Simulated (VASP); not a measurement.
# The band structure of GaNi₃ by spin

GaNi₃ (space group Pm3̄m, No. 221); a = 3.537 Å. Calculated in VASP with the r²SCAN functional (8 × 8 × 8 k-points). The cell of 4 atoms carries a moment of 0.90 μB. Zero is the Fermi level, the same for both spins.

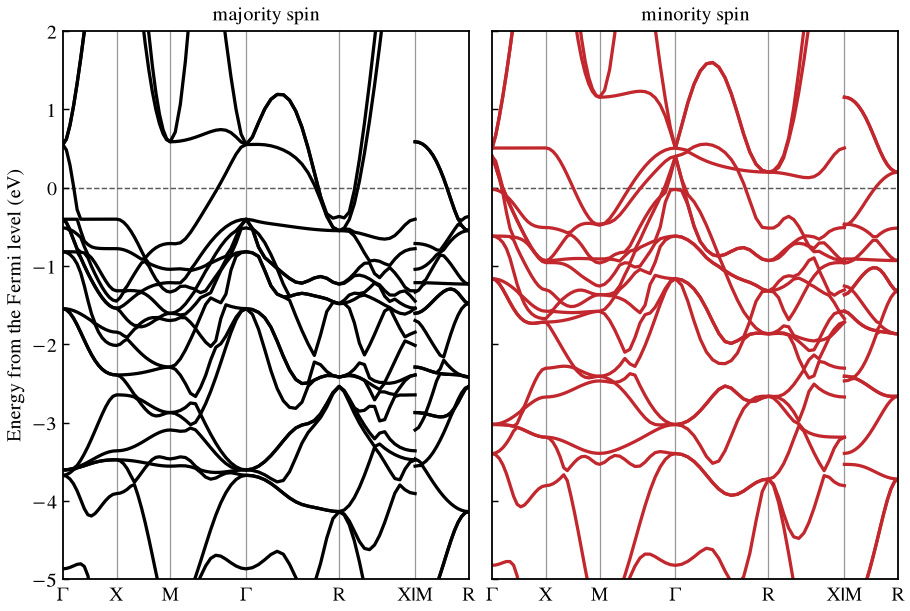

Three majority bands cross the Fermi level. Four minority bands cross the Fermi level. The bands are those of this one magnetic state; whether another order of the moments lies lower isn't tested here. The run says nothing on whether this crystal structure is the stable one.

The run (VASP, SCF and bands, r2SCAN, spin-polarised, GaNi3, 4 atoms, k-mesh 8×8×8, cutoff 400 eV) took 5.8 min on 4 MPI ranks of AMD EPYC 7R43 (Zen 3), shared host.
